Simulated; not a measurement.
# Te_Si (+1) in a 64-atom cell of Si (Fd-3m)

One charge state (+1) of a substitutional impurity in Si (Fd-3m), run in a cell of 64 host atoms with 1 Si taken out and 1 Te put in.

Program: an electronic-structure code. Level of theory: plane-wave PAW DFT, PBE; relaxation and single points of a defect supercell at fixed charge in a uniform background. Results are calculated unless marked as measured.

**1. The structure**

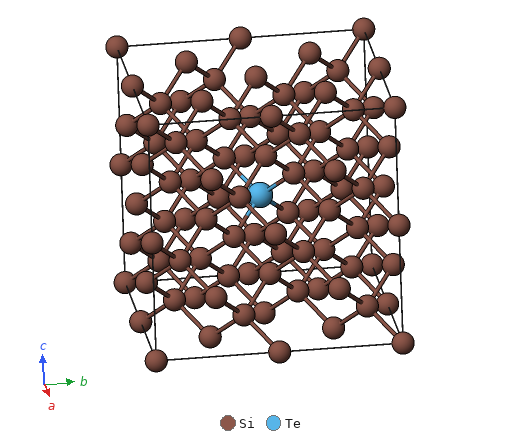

Start, viewed slightly off an axis; silicon brown, tellurium blue. Bonds to atoms that aren't drawn are left out. Some periodic images of atoms are drawn too.

The cell holds 64 atoms: 63 Si and 1 Te. Cell: a = 10.940 Å, b = 10.940 Å, c = 10.940 Å, α = 90.0°, β = 90.0°, γ = 90.0°. It derives from Si (space group Fd-3m). Nearest the centre at fractional (0.500, 0.500, 0.500): Te57 at 0.00 Å, Si38 at 2.37 Å, Si61 at 2.37 Å, Si23 at 2.37 Å, Si16 at 2.37 Å, Si44 at 3.87 Å, Si28 at 3.87 Å, Si42 at 3.87 Å. The cell carries charge +1.

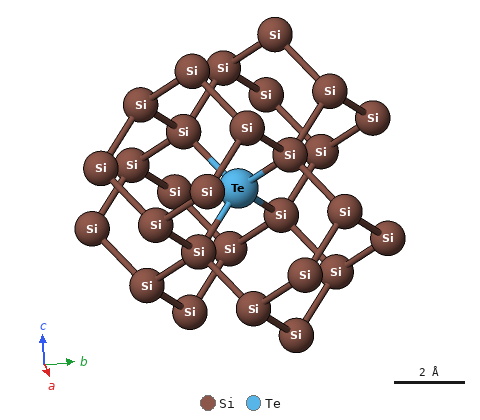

The atoms within 5 Å of the centre.

Structure file:

```xyz
64
Lattice="10.9396 0.0000 0.0000 0.0000 10.9396 0.0000 0.0000 0.0000 10.9396" Properties=species:S:1:pos:R:3 pbc="T T T"
Si    0.0000    0.0000    0.0000
Si    0.0000    2.7349    2.7349
Si    2.7349    0.0000    2.7349
Si    2.7349    2.7349    0.0000
Si    1.3674    1.3674    1.3674
Si    1.3674    4.1023    4.1023
Si    4.1023    1.3674    4.1023
Si    4.1023    4.1023    1.3674
Si    0.0000    0.0000    5.4698
Si    0.0000    2.7349    8.2047
Si    2.7349    0.0000    8.2047
Si    2.7349    2.7349    5.4698
Si    1.3674    1.3674    6.8372
Si    1.3674    4.1023    9.5721
Si    4.1023    1.3674    9.5721
Si    4.1023    4.1023    6.8372
Si    0.0000    5.4698    0.0000
Si    0.0000    8.2047    2.7349
Si    2.7349    5.4698    2.7349
Si    2.7349    8.2047    0.0000
Si    1.3674    6.8372    1.3674
Si    1.3674    9.5721    4.1023
Si    4.1023    6.8372    4.1023
Si    4.1023    9.5721    1.3674
Si    0.0000    5.4698    5.4698
Si    0.0000    8.2047    8.2047
Si    2.7349    5.4698    8.2047
Si    2.7349    8.2047    5.4698
Si    1.3674    6.8372    6.8372
Si    1.3674    9.5721    9.5721
Si    4.1023    6.8372    9.5721
Si    4.1023    9.5721    6.8372
Si    5.4698    0.0000    0.0000
Si    5.4698    2.7349    2.7349
Si    8.2047    0.0000    2.7349
Si    8.2047    2.7349    0.0000
Si    6.8372    1.3674    1.3674
Si    6.8372    4.1023    4.1023
Si    9.5721    1.3674    4.1023
Si    9.5721    4.1023    1.3674
Si    5.4698    0.0000    5.4698
Si    5.4698    2.7349    8.2047
Si    8.2047    0.0000    8.2047
Si    8.2047    2.7349    5.4698
Si    6.8372    1.3674    6.8372
Si    6.8372    4.1023    9.5721
Si    9.5721    1.3674    9.5721
Si    9.5721    4.1023    6.8372
Si    5.4698    5.4698    0.0000
Si    5.4698    8.2047    2.7349
Si    8.2047    5.4698    2.7349
Si    8.2047    8.2047    0.0000
Si    6.8372    6.8372    1.3674
Si    6.8372    9.5721    4.1023
Si    9.5721    6.8372    4.1023
Si    9.5721    9.5721    1.3674
Te    5.4698    5.4698    5.4698
Si    5.4698    8.2047    8.2047
Si    8.2047    5.4698    8.2047
Si    8.2047    8.2047    5.4698
Si    6.8372    6.8372    6.8372
Si    6.8372    9.5721    9.5721
Si    9.5721    6.8372    9.5721
Si    9.5721    9.5721    6.8372
```

Screening for the image-charge correction: ε∞ = 12.98, ε0 = 12.98, from a response run on this crystal (DFPT, PBE) at that run's own cell.

The cell's shortest repeat is 10.9 Å.

The total moment is held at 1 μB.

**2. Geometry, PBE**

Each atom starts 0.05 Å or so off its site in a random direction: a symmetric start keeps its symmetry, and would miss off-centre moves and Jahn–Teller distortions. Forces are taken at the zone centre alone. The cell holds 1 electron fewer than the neutral one, with a uniform background that keeps it neutral on the whole. The electron count is odd, so at least one spin is unpaired; this run locks the moment at 1 μB.

Contents of qp1_M1.relax_smeared/input.yaml:

```yaml
crystal:
  lattice:
    - [5.46978413, 0.0, 0.0]
    - [0.0, 5.46978413, 0.0]
    - [0.0, 0.0, 5.46978413]
  atoms:
    - { symbol: Si, position: [0.0, 0.0, 0.0] }
    - { symbol: Si, position: [0.0, 0.5, 0.5] }
    - { symbol: Si, position: [0.5, 0.0, 0.5] }
    - { symbol: Si, position: [0.5, 0.5, 0.0] }
    - { symbol: Si, position: [0.25, 0.25, 0.25] }
    - { symbol: Si, position: [0.25, 0.75, 0.75] }
    - { symbol: Si, position: [0.75, 0.25, 0.75] }
    - { symbol: Si, position: [0.75, 0.75, 0.25] }
  supercell: [2, 2, 2]
  defects: [{ substitution: { at: 56, symbol: Te } }]
total_charge: 1
basis:
  ecutwfc: 420
  xc_grid: 2
hamiltonian:
  xc: pbe
kpoints:
  mp_grid: { grid: [1, 1, 1] }
magnetization:
  spin_polarized: true
  initial_magnetization: 1
  spin_locking: { lock_magnetization: hard }
scf:
  occupations: { method: fermi_dirac, width: 0.01 }
  max_iter: 60
output:
  forces: true
  charged_corrections: { epsilon: 12.98, static_epsilon: 12.98 }
relax:
  f_tol: 0.01
  max_steps: 80
  random_displacement: { amplitude: 0.05, seed: 2971 }
checkpoint:
  write: "../qp1_M1.relax_smeared.run"
  compress: false
  write_wavefunctions: true
  write_every: 100000
```

On the command line:

```
> dft run input.yaml --threads 4 --pin off --max-ram 9420MiB --backend cpu --events-out ev --progress --plain --runs-dir out
```

Numbers of over 12 decimals in the logs are rounded to 6 here.

The log of the run:

```text
[... repeated set-up lines and file paths are left out, and long positions are rounded to six places ...]
Engine: dft, aarch64-unknown-linux-gnu
Pseudopotentials: kind: paw
Pseudopotential: Si, paw, valence charge 4, recommended cutoff 420 eV (normal), Si.paw
Pseudopotential: Te, paw, valence charge 16, recommended cutoff 420 eV (normal), Te.paw
Functional definition: PBE
  parameter kappa = 0.804
  parameter beta = 0.066725
  exchange = pbe_x(kappa = kappa, mu = beta*pi^2/3)
  correlation = pbe_c(beta = beta)
Crystal: 64 atoms, lattice volume = 1309.184 Å³
Basis set: ecut = 420 eV, 25677 PW (Γ), exchange–correlation on 150×150×150 points (8 copies of the dense FFT grid, shifted against one another)
Bands: 198, of which v1, the nominal top of the filled ones, is band 134 counted from 1 (133 counted from 0)
Symmetry: 1 space group operations
k-points: 1
Non-local potential: Si, projectors of the file, l = 0: 2, l = 1: 2, l = 2: 2
Non-local potential: Te, projectors of the file, l = 0: 2, l = 1: 2, l = 2: 2, l = 3: 2
PAW form: soft (Blöchl's): semilocal exchange-correlation on the pseudo side does not see the compensation charge
PAW one-centre angular grid: Si, 110 points (default); XC on 64 Gauss nodes
PAW one-centre angular grid: Te, 590 points (default); XC on 64 Gauss nodes
Initial density: superposition of atomic densities (chi_scale 0.1, normalization cell)
Starting moments: Σ|m| = 1 μB on 64 of 64 sites
Initial wavefunctions: pseudopotential atomic-orbital guess
Functional: x = pbe(κ = 0.804, μ = 0.219515), c = pbe(β = 0.066725)
SCF iter   1: F=—  HF=-47039.111426 eV  |F-HF|=—  |Δ(HF+E_count)|=         —  Δρ=2.39e-2 (↑2.36e-2 ↓2.39e-2)  dr2=3.16e1  dr2_m=3.73e-3  M=1.000 μB ∫|m|=1.002 μB  β_m=0.30  ethr=3.10e-3  ⟨swp⟩=7.0  Hψ=1952  notcnv=0  defer=38
preconditioner: auto → Resta (q_TF=auto, 2.093 Å⁻¹)  ε∞=5.2  [insulator: Δε(μ)=0.048 eV  Ē_g=8.058 eV  σ=0.010 eV  W_gap=0.83  n_scr=202 (ndim 8)  ℏωp=16.5 eV  f_vac=0.000  D(μ)=15.42/eV (n_scr^D=80)  ε∞_Penn≈5.2]
spin=Collinear: Resta preconditioning applied to the charge; magnetization (m = ρ↑ − ρ↓) channel mixes plain (no charge-response kernel on spin).
SCF iter   2: F=—  HF=-47035.795993 eV  |F-HF|=—  |Δ(HF+E_count)|=    3.32e0  Δρ=1.79e-2 (↑1.77e-2 ↓1.79e-2)  dr2=1.73e1  dr2_m=2.89e-3  M=1.000 μB ∫|m|=1.009 μB  β_m=0.65  ethr=3.10e-3  ⟨swp⟩=1.0  Hψ=456  notcnv=0  defer=54
SCF iter   3: F=—  HF=-47031.887006 eV  |F-HF|=—  |Δ(HF+E_count)|=    3.91e0  Δρ=1.49e-3 (↑1.48e-3 ↓1.49e-3)  dr2=1.68e-1  dr2_m=9.36e-5  M=1.000 μB ∫|m|=1.153 μB  β_m=0.73  ethr=3.10e-3  ⟨swp⟩=4.0  Hψ=546  notcnv=0  defer=54
SCF iter   4: F=—  HF=-47031.984056 eV  |F-HF|=—  |Δ(HF+E_count)|=   9.71e-2  Δρ=7.05e-4 (↑7.05e-4 ↓7.02e-4)  dr2=2.95e-2  dr2_m=2.74e-5  M=1.000 μB ∫|m|=1.159 μB  β_m=0.86  ethr=6.31e-5  ⟨swp⟩=2.5  Hψ=745  notcnv=0  defer=108
SCF iter   5: F=—  HF=-47032.024184 eV  |F-HF|=—  |Δ(HF+E_count)|=   4.01e-2  Δρ=1.28e-4 (↑1.28e-4 ↓1.24e-4)  dr2=1.96e-3  dr2_m=1.44e-6  M=1.000 μB ∫|m|=1.164 μB  β_m=0.91  ethr=1.10e-5  ⟨swp⟩=3.0  Hψ=586  notcnv=0  defer=108
SCF iter   6: F=—  HF=-47032.025401 eV  |F-HF|=—  |Δ(HF+E_count)|=   1.22e-3  Δρ=3.05e-5 (↑3.05e-5 ↓2.90e-5)  dr2=9.26e-5  dr2_m=2.38e-7  M=1.000 μB ∫|m|=1.166 μB  β_m=0.92  ethr=7.35e-7  ⟨swp⟩=2.0  Hψ=576  notcnv=0  defer=108
SCF iter   7: F=—  HF=-47032.025489 eV  |F-HF|=—  |Δ(HF+E_count)|=   8.82e-5  Δρ=9.89e-6 (↑9.89e-6 ↓8.26e-6)  dr2=1.41e-5  dr2_m=6.96e-8  M=1.000 μB ∫|m|=1.166 μB  β_m=0.87  ethr=3.47e-8  ⟨swp⟩=2.0  Hψ=556  notcnv=0  defer=108
SCF iter   8: F=-47032.025494 eV  HF=-47032.025493 eV  |F-HF|=5.44e-7  |Δ(HF+E_count)|=   3.89e-6  Δρ=2.43e-6 (↑2.43e-6 ↓2.41e-6)  dr2=4.82e-7  dr2_m=1.89e-9  M=1.000 μB ∫|m|=1.166 μB  ethr=9.36e-10  ⟨swp⟩=4.5  Hψ=1196  notcnv=0
SCF 1 converged in 8 iterations: F = -47032.025494 eV  dr2 = 4.82e-7
  greatest PAW one-centre occupation: 0.998 electrons in one spin orbital (limit 2), on the Te atom at site 56 (counted from 0), in its partial waves of l = 2
relax step   1: F+E_penalty+E_count = -47032.02549358 eV  Δ(F+E_penalty+E_count) = +0.000e0 eV  max|allowed force component| = 2.503e0 eV/Å  Δτ_max = 0.0000 Å  (8 SCF iters, dr2 threshold 2.50e-6 eV, accepted)
[... the SCF cycles and remarks between the steps are left out from here to the last step ...]
relax step   2: F+E_penalty+E_count = -47034.36776282 eV  Δ(F+E_penalty+E_count) = -2.342e0 eV  max|allowed force component| = 6.912e-1 eV/Å  Δτ_max = 0.1949 Å  (6 SCF iters, dr2 threshold 1.00e-4 eV, accepted)
relax step   3: F+E_penalty+E_count = -47034.62154026 eV  Δ(F+E_penalty+E_count) = -2.538e-1 eV  max|allowed force component| = 6.267e-2 eV/Å  Δτ_max = 0.1142 Å  (5 SCF iters, dr2 threshold 2.99e-5 eV, accepted)
relax step   4: F+E_penalty+E_count = -47034.62577711 eV  Δ(F+E_penalty+E_count) = -4.237e-3 eV  max|allowed force component| = 2.275e-2 eV/Å  Δτ_max = 0.0178 Å  (6 SCF iters, dr2 threshold 2.45e-7 eV, accepted)
SCF iter   1: F=—  HF=-47034.626994 eV  |F-HF|=—  |Δ(HF+E_count)|=         —  Δρ=9.56e-5 (↑9.30e-5 ↓9.56e-5)  dr2=3.63e-4  dr2_m=8.34e-7  M=1.000 μB ∫|m|=1.186 μB  β_m=0.30  ethr=1.60e-6  ⟨swp⟩=5.0  Hψ=926  notcnv=0  defer=118
SCF iter   2: F=—  HF=-47034.626974 eV  |F-HF|=—  |Δ(HF+E_count)|=   2.04e-5  Δρ=7.02e-5 (↑6.83e-5 ↓7.02e-5)  dr2=1.84e-4  dr2_m=5.02e-7  M=1.000 μB ∫|m|=1.186 μB  β_m=0.65  ethr=1.36e-7  ⟨swp⟩=1.0  Hψ=456  notcnv=0  defer=118
SCF iter   3: F=—  HF=-47034.626893 eV  |F-HF|=—  |Δ(HF+E_count)|=   8.09e-5  Δρ=7.11e-6 (↑6.93e-6 ↓7.11e-6)  dr2=2.20e-6  dr2_m=2.45e-8  M=1.000 μB ∫|m|=1.186 μB  β_m=0.75  ethr=6.88e-8  ⟨swp⟩=2.0  Hψ=399  notcnv=0  defer=118
SCF iter   4: F=—  HF=-47034.626296 eV  |F-HF|=—  |Δ(HF+E_count)|=   5.97e-4  Δρ=1.51e-6 (↑1.49e-6 ↓1.51e-6)  dr2=1.31e-7  dr2_m=3.12e-9  M=1.000 μB ∫|m|=1.186 μB  β_m=0.84  ethr=8.26e-10  ⟨swp⟩=2.0  Hψ=535  notcnv=0  defer=118
iter 5 did not close the SCF: its close was put off for a magnetic moment that had not settled (scf_convergence_deferred on its scf_iter line)
SCF iter   5: F=-47034.626296 eV  HF=-47034.626296 eV  |F-HF|=5.97e-9  |Δ(HF+E_count)|=   7.14e-8  Δρ=5.32e-7 (↑5.32e-7 ↓4.77e-7)  dr2=1.79e-8  dr2_m=4.60e-10  M=1.000 μB ∫|m|=1.186 μB  β_m=0.90  ethr=3.75e-11  ⟨swp⟩=4.0  Hψ=1171  notcnv=0
SCF iter   6: F=-47034.626296 eV  HF=-47034.626296 eV  |F-HF|=5.38e-10  |Δ(HF+E_count)|=   1.24e-8  Δρ=1.23e-7 (↑1.23e-7 ↓1.21e-7)  dr2=1.38e-9  dr2_m=1.76e-11  M=1.000 μB ∫|m|=1.186 μB  ethr=6.69e-12  ⟨swp⟩=1.0  Hψ=949  notcnv=0
SCF 5 converged in 6 iterations: F = -47034.626296 eV  dr2 = 1.38e-9
relax step   5: F+E_penalty+E_count = -47034.62629603 eV  Δ(F+E_penalty+E_count) = -5.189e-4 eV  max|allowed force component| = 1.310e-3 eV/Å  Δτ_max = 0.0049 Å  (6 SCF iters, accepted)
NSCF: frozen V_eff on 1 k-points
the band table was solved once a step of the walk had ended and its energy, with any forces and stress, was formed, with the checks that follow a solve (2253 applications of the Hamiltonian). They found nothing against the state; [...]
SCF converged after 6 iterations
Stability checked in part: among states of this total moment the steps that led to this state did not find it unstable. No probe was made; neither looks for a lower state of another moment (fixed_total_moment; see scf.lower_state_search)
Magnetization: 1.0000 μB (134.0000 up, 133.0000 down)
Absolute magnetization: 1.1852 μB (∫|ρ↑−ρ↓|, with the PAW one-centre terms)
Spin contamination: 0.0024 ħ² per cell (⟨S²⟩ above its minimum at these occupations)
Per-site moments (μB) at R_I (Å): [(0.000549752, 0.978325), (0.000517233, 0.974082), (0.00051684, 0.974072), [... 61 left out ...]
Free energy (F): -47034.626296 eV
Harris-Foulkes:  -47034.626296 eV  (|F-HF|=5.38e-10)
Internal energy: -47034.626296 eV  (E = F + TS)
E sigma→0 (E₀):  -47034.626296 eV
Entropy (-TS):   -0.000000 eV (-0.000 meV/atom)
Fermi energy:    6.421851 (↑ 6.610646, ↓ 6.345304) eV
--- Per-component energies (eV) ---
  E_band       = -9.280089
  E_kinetic    = 2721.980136
  E_local      = -3844.115060  (includes V_loc(G=0)·N_el)
  E_nonlocal   = 1316.134763
  E_hartree    = 1684.701136
  E_xc         = -3588.986769
  E_vxc        = -3033.766255  (∫ρ·V_xc dr)
  E_paw        = -36970.230712  (= ΣΔE_a)
  E_vpaw       = -538.915796  (= ΣTr[D̂ρ^β])
  E_aug_tail   = 0.000172  (compensation charges beyond the density's cutoff)
  E_ewald      = -8354.109961
  E_smearing   = -0.000000  (= −TS)
  E_closure    = 0.000000  (closes the sum)
  E_deformation_potential = 12.458719  (in the stress; not in F)
  Σ components = -47034.626296   (vs F -47034.626296, Δ=0.00e0)
--- Forces (eV/Å), atoms counted from 1 ---
  atom   1  Si    -0.00046097     0.00027824     0.00124800
  atom   2  Si     0.00016684    -0.00049082    -0.00029251
  [... 9 atoms left out ...]
  atom  12  Si     0.00003882    -0.00037806    -0.00003717
  [... 3 atoms left out ...]
  atom  16  Si    -0.00051777    -0.00112135    -0.00010370
  [... 6 atoms left out ...]
  atom  23  Si    -0.00005833    -0.00002947    -0.00073770
  [... 4 atoms left out ...]
  atom  28  Si    -0.00010924     0.00026784     0.00030720
  [... 9 atoms left out ...]
  atom  38  Si    -0.00035190     0.00003480     0.00025929
  [... 5 atoms left out ...]
  atom  44  Si     0.00082202    -0.00035569     0.00063498
  [... 6 atoms left out ...]
  atom  51  Si     0.00059541     0.00055220     0.00027023
  [... 5 atoms left out ...]
  atom  57  Te     0.00130957     0.00100424     0.00101506
  atom  58  Si    -0.00075876     0.00013898    -0.00030854
  [... 2 atoms left out ...]
  atom  61  Si    -0.00015269    -0.00011386    -0.00051549
  [... 3 atoms left out ...]
  max |Σ_I F_I| component: 5.39e-6 eV/Å
--- Charged-cell corrections in eV (Makov–Payne, q = +1.000 e, ε = 12.980) ---
  F (periodic)     = -47034.626296  (uncorrected; the corrections below are reported, never added to it)
  E_corr1          = +0.143864  (monopole, q²α_M/2εL)
  F Makov-Payne    = -47034.482432  (F + E_corr1; no measured alignment; for a localised charge, not one spread in a band: unchecked)
  no potential alignment in this run, which stands beside a crystal: run the host's input off dft write-host-input, and read the two finished runs by dft place-levels (neither reads a slab, a wire or a sheet, whose cell leaves a vacuum)
--- Band table (eV) ---
  k-point 0 ↑: bands = ["-31.4332", "-31.4331", "-31.4331", "-31.4266", [... 190 left out ...] "10.7820", "10.9366", "10.9367", "10.9385"]
  k-point 0 ↓: bands = ["-31.4203", "-31.4203", "-31.4202", "-31.4136", [... 190 left out ...] "10.8528", "10.9465", "10.9465", "10.9558"]
--- Relaxed structure (5 steps of the walk, 5 accepted, 0 SCFs on fresh bases) ---
  F+E_penalty+E_count = -47034.62629603 eV   max|allowed force component| = 1.310e-3 eV/Å
  atoms:
    - { symbol: Si, position: [0.000144, 0.000404, 2.1694769803890797e-5] }
    - { symbol: Si, position: [-2.031467901256223e-5, 0.250192, 0.249819] }
    [... 9 atoms left out ...]
    - { symbol: Si, position: [0.246787, 0.247059, 0.498170] }
    [... 3 atoms left out ...]
    - { symbol: Si, position: [0.358842, 0.359103, 0.641363] }
    [... 6 atoms left out ...]
    - { symbol: Si, position: [0.358801, 0.641737, 0.358715] }
    [... 4 atoms left out ...]
    - { symbol: Si, position: [0.246787, 0.753773, 0.501937] }
    [... 9 atoms left out ...]
    - { symbol: Si, position: [0.641485, 0.359066, 0.358673] }
    [... 5 atoms left out ...]
    - { symbol: Si, position: [0.753496, 0.247068, 0.501925] }
    [... 6 atoms left out ...]
    - { symbol: Si, position: [0.753491, 0.502309, 0.246660] }
    [... 5 atoms left out ...]
    - { symbol: Te, position: [0.500135, 0.500384, 0.499988] }
    - { symbol: Si, position: [0.498260, 0.753756, 0.753391] }
    [... 2 atoms left out ...]
    - { symbol: Si, position: [0.641458, 0.641718, 0.641350] }
    [... 3 atoms left out ...]
```

It took 49 s on 4 threads of Arm Neoverse V2, shared host; peak memory 1.7 GiB; 3.2 min of CPU time.

The steps of the relaxation:

```tsv
step	energy less that of the first step (eV)	largest force component (eV/Å)
1	0.0000	2.5032
2	-2.3423	0.6912
3	-2.5960	0.0627
4	-2.6003	0.0228
5	-2.6008	0.0013
```

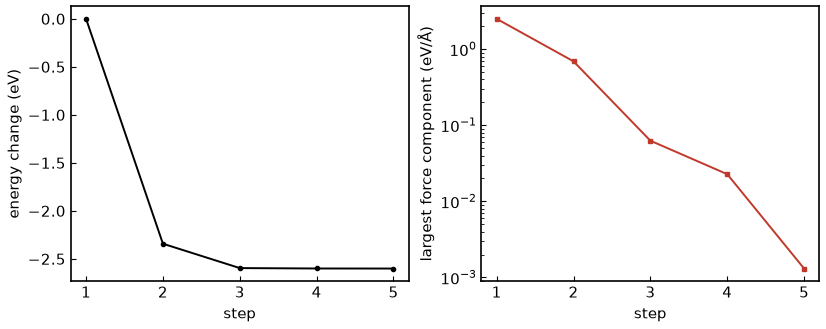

Energy and largest force along the relaxation.

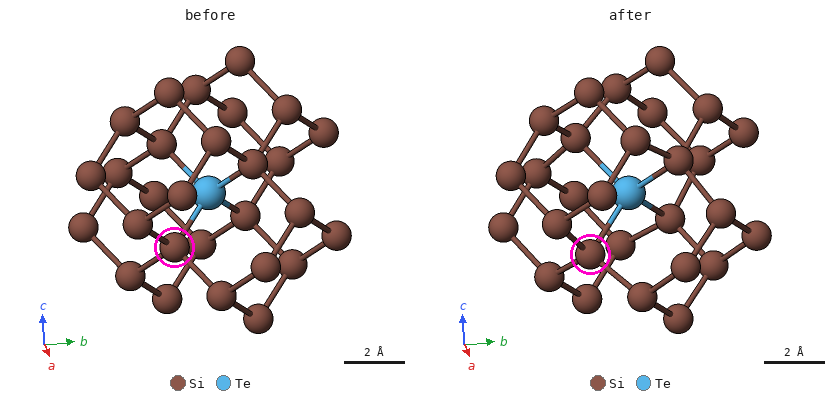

Before and after: the atoms that start within 5 Å of the centre. Si38, which moves most, is ringed if it is among them.

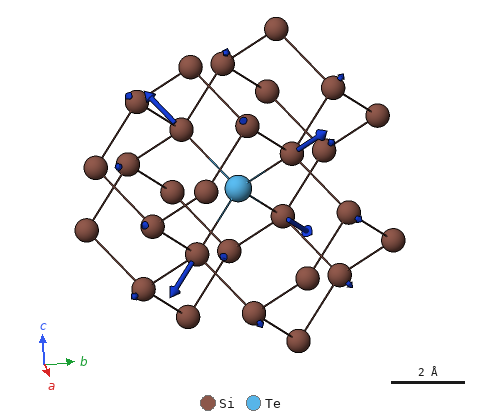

Displacements in the relaxation from the typed sites near the centre, exaggerated, the mean shift taken out; the longest in the cell stands for 0.31 Å.

The atoms that moved most (Å, from the sites as typed, ahead of the random displacement, the mean shift of all atoms taken out):

```tsv
atom	dx	dy	dz	length
Si38	0.179	-0.179	-0.179	0.310
Si23	-0.179	0.179	-0.178	0.309
Si61	0.178	0.178	0.179	0.309
Si16	-0.178	-0.178	0.179	0.309
Si42	0.021	-0.037	0.037	0.056
Si34	-0.021	-0.037	-0.037	0.056
Si28	-0.037	0.037	0.021	0.056
Si51	0.037	0.021	-0.037	0.056
```

The largest force component ends at 0.0013 eV/Å, within the tolerance of 0.01 eV/Å. The energy fell by 2.60 eV, counted from the randomly displaced start.

Neighbours of Te57 at the end:

```tsv
atom	distance (Å)
Si16	2.678
Si23	2.678
Si38	2.678
Si61	2.678
Si34	3.919
Si19	3.919
Si12	3.919
Si50	3.919
Si44	3.919
Si51	3.919
Si28	3.920
Si27	3.920
Si42	3.920
Si60	3.920
Si59	3.920
Si58	3.920
```

(Continued in part 2 of 2.)

[Logs are printed without paths, hosts, clocks, repeated set-up lines and the standing remarks that a program may print on its own settings, such as how far it seeks lower states.]

[Hosts, paths, dates, database ids (printed as entryN), source tags and the programs' standing remarks are cut or masked in the printed files.]

[A defect's name tells the site on which it was built; relaxed atoms can leave that site.]

[For some hosts the program warned that the k-mesh of the response run may be too coarse for force constants and the static dielectric constant; such warnings are not shown here.]
